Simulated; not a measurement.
**Single-point calculation, with input and output: B$_{4}$P$_{4}$H$_{14}$**

- system: B$_{4}$P$_{4}$H$_{14}$ (B4P4 wurtzite atom sphere)
- method: RKS B2PLYP/def2-SVP

The geometry comes from this level: PBE-D4/def2-SVP.

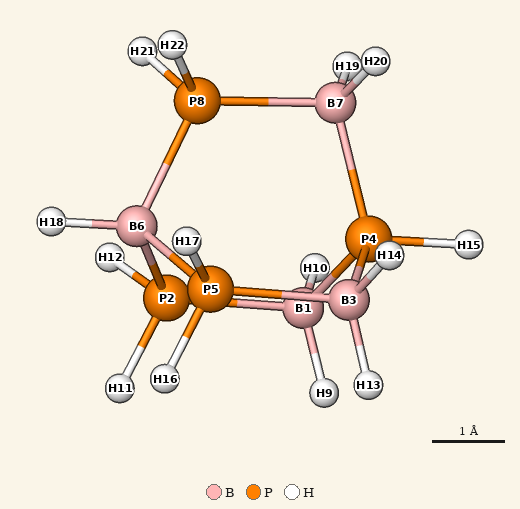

Fig. 1: The structure (ball-and-stick view, seen at a tilt; atoms are numbered from 1 in the order of the input). Bond lengths as drawn: B–H 1.22 Å, B–P 1.96 to 1.97 Å and H–P 1.43 Å.

**The input**
```yaml
crystal:
  periodic: [false, false, false]
  atoms:
    - {symbol: B, position_ang: [-1.633647, -0.936872, -1.058895]}
    - {symbol: P, position_ang: [-1.558081, -0.901960, 0.907016]}
    - {symbol: B, position_ang: [1.624094, -0.947924, -1.063572]}
    - {symbol: P, position_ang: [-0.002437, -0.004191, -1.629177]}
    - {symbol: P, position_ang: [1.563708, -0.896942, 0.902544]}
    - {symbol: B, position_ang: [0.002520, 0.004403, 1.685140]}
    - {symbol: B, position_ang: [0.004000, 1.877742, -1.068604]}
    - {symbol: P, position_ang: [-0.000890, 1.805009, 0.897746]}
    - {symbol: H, position_ang: [-1.616970, -2.109979, -1.406929]}
    - {symbol: H, position_ang: [-2.634581, -0.319458, -1.397797]}
    - {symbol: H, position_ang: [-1.615987, -2.197248, 1.507585]}
    - {symbol: H, position_ang: [-2.712206, -0.319682, 1.515781]}
    - {symbol: H, position_ang: [1.591107, -2.123922, -1.400926]}
    - {symbol: H, position_ang: [2.629184, -0.345331, -1.416191]}
    - {symbol: H, position_ang: [-0.004415, -0.007902, -3.055744]}
    - {symbol: H, position_ang: [1.636204, -2.186960, 1.512702]}
    - {symbol: H, position_ang: [2.717824, -0.300895, 1.497974]}
    - {symbol: H, position_ang: [0.004337, 0.007473, 2.903950]}
    - {symbol: H, position_ang: [-1.022197, 2.445725, -1.417852]}
    - {symbol: H, position_ang: [1.037282, 2.436401, -1.412254]}
    - {symbol: H, position_ang: [-1.091496, 2.507992, 1.496213]}
    - {symbol: H, position_ang: [1.082638, 2.514521, 1.501270]}
basis:
  gaussian: {orbitals: def2-SVP}
hamiltonian: {xc: {name: B2PLYP}}
```

Launch command:
```bash
dft run in.yaml --threads 4 --pin off --events-out ev --progress --plain --max-ram 4787MiB
```

**What the program printed**
```
Functional definition: B2PLYP
  name "B2PLYP"
  cite "Grimme, J. Chem. Phys. 124, 034108 (2006) doi:10.1063/1.2148954"
  cite "Becke, Phys. Rev. A 38, 3098 (1988) doi:10.1103/PhysRevA.38.3098"
  cite "Lee, Yang & Parr, Phys. Rev. B 37, 785 (1988) doi:10.1103/PhysRevB.37.785"
  parameter a = 0.53
  parameter c = 0.27
  exchange = (1 - a)*b88_x + a*exact_x
  correlation = (1 - c)*lyp_c + c*(mp2_os + mp2_ss)
1943 factors; integrals over basis functions are off by at most 1.4e-3 eV
mean field evaluation 1: about -40044.9988 eV, gradient 3.3e1 eV
mean field evaluation 2: about -40045.6405 eV, gradient 3.3e1 eV
mean field evaluation 4: about -40049.4318 eV, gradient 3.6e0 eV
mean field evaluation 8: about -40049.4820 eV, gradient 2.2e-1 eV
mean field evaluation 16: about -40049.4819 eV, gradient 2.0e-5 eV
mean field -40049.48189211 eV, -1471.7913130211 hartree, gradient 3.6e-6 eV, S^2 0.000000; 0 other end points of the search recorded, 0 dependent functions left out
24 core orbitals not correlated: weight in the atoms' cores, before any rotation towards them, 1.000 or more for the frozen orbitals, at most 0.000 for the correlated occupied ones
reference -40049.48211511 eV, -1471.7913212164 hartree; 23, 23 occupied and 151, 151 virtual orbitals, 1943 factors
second order -31.02269218 eV of doubles, -0.00000000 eV of singles
Total energy: -40057.85824200 eV, -1472.0991382019 hartree
```

**Results in brief**

- outcome: converged
- total energy: −40057.8582 eV
- mean-field energy: −40049.4821 eV
- SCF solution under orbital rotations: stable
- hardware: 4 threads of Arm Neoverse V2, 23 GiB of memory available, shared host
- wall time: 7 s (CPU time 26 s)
- peak memory: 0.7 GiB
